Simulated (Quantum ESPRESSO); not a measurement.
# Neighbours in LaPd₃, shell by shell

LaPd₃, cubic, space group Pm3̄m (No. 221), a = 4.115 Å. Cell and atoms were relaxed with LDA in Quantum ESPRESSO.

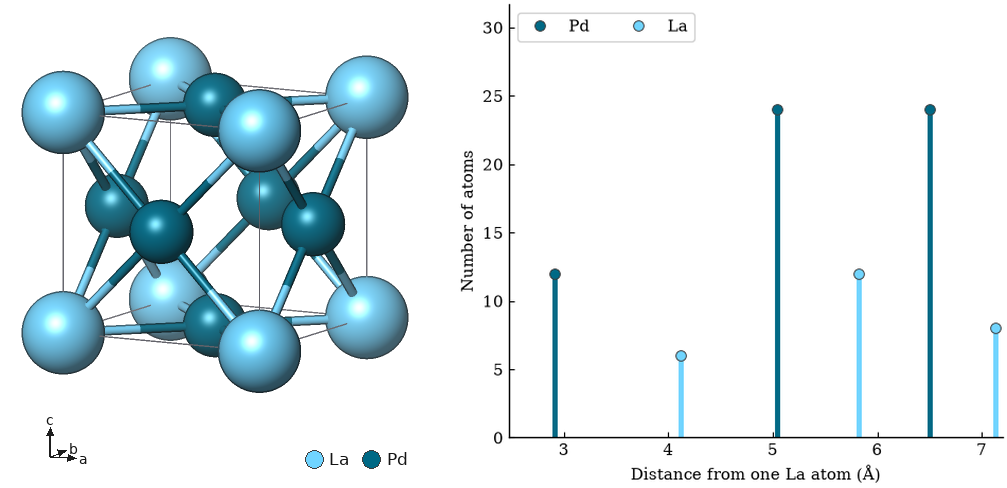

Counting outward from one La, the atoms come in shells: 12 Pd at 2.91 Å, 6 La at 4.11 Å, 24 Pd at 5.04 Å and 12 La at 5.82 Å. These are the distances at which a pair distribution function of the crystal peaks. The nearest other La atoms lie 4.11 Å away, 1.41 times as far as the first shell.

| distance (Å) | element | atoms |
| --- | --- | --- |
| 2.910 | Pd | 12 |
| 4.115 | La | 6 |
| 5.040 | Pd | 24 |
| 5.819 | La | 12 |
| 6.506 | Pd | 24 |
| 7.127 | La | 8 |

The relaxed cell's volume is 7.8 % smaller than the measured one.

Run time: 2 min on 4 MPI ranks of Intel Xeon at 2.70GHz, shared host (Quantum ESPRESSO's pw.x, cell relaxation, LDA, LaPd3, 4 atoms, k-mesh 8×8×8, cutoff 544.2 eV).

[This study's Quantum ESPRESSO runs used version 7.5.]
